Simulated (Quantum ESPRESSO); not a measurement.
# GaP: infrared lines

GaP in the hexagonal space group P6₃mc, a = 3.885 Å and c = 6.395 Å. Zone-centre modes computed with PBE in Quantum ESPRESSO (a plane-wave cutoff of 1088 eV and 6 × 6 × 4 k-points), at the computed lattice constants. Each line is drawn with a width of 10 cm⁻¹, chosen for the plot; the lines are those of transverse modes, and the longitudinal ones of polar modes lie higher.

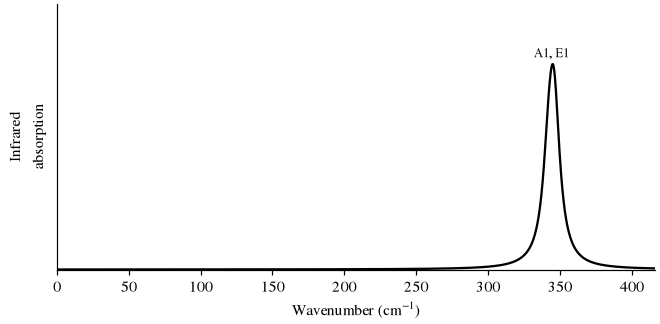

**At which wavenumber is the strongest infrared line?** 345.9 cm⁻¹.

**How many lines does the infrared spectrum show, counting those above 3 % of the strongest?** Two, although there are 9 optical modes at the zone centre.

| frequency (cm⁻¹) | modes | infrared (strongest = 100) |
| --- | --- | --- |
| 76.4 | 2 | 0 |
| 223.4 | 1 | 0 |
| 335.4 | 2 | 0 |
| 342.3 | 1 | 52 |
| 345.9 | 2 | 100 |
| 354.0 | 1 | 0 |

Wall times in the study that this comes from, which may hold more runs than are used here (PBE, GaP, 4 atoms, k-mesh 6×6×4, cutoff 80 Ry), on shared hosts:

| program | run | hardware | wall time |
| --- | --- | --- | --- |
| Quantum ESPRESSO's pw.x | SCF | 8 MPI ranks of Arm Neoverse V2 | 9.6 s |
| Quantum ESPRESSO's ph.x | phonons by linear response | 8 MPI ranks of Arm Neoverse V2 | 7.5 min |
| Quantum ESPRESSO's dynmat.x | zone-centre modes, IR and Raman | 1 thread of Arm Neoverse V2 | 0.47 s |

Each time is that of one step. Some steps read the files of earlier runs, which need not all be listed here.

[This study's Quantum ESPRESSO runs used version 7.5.]
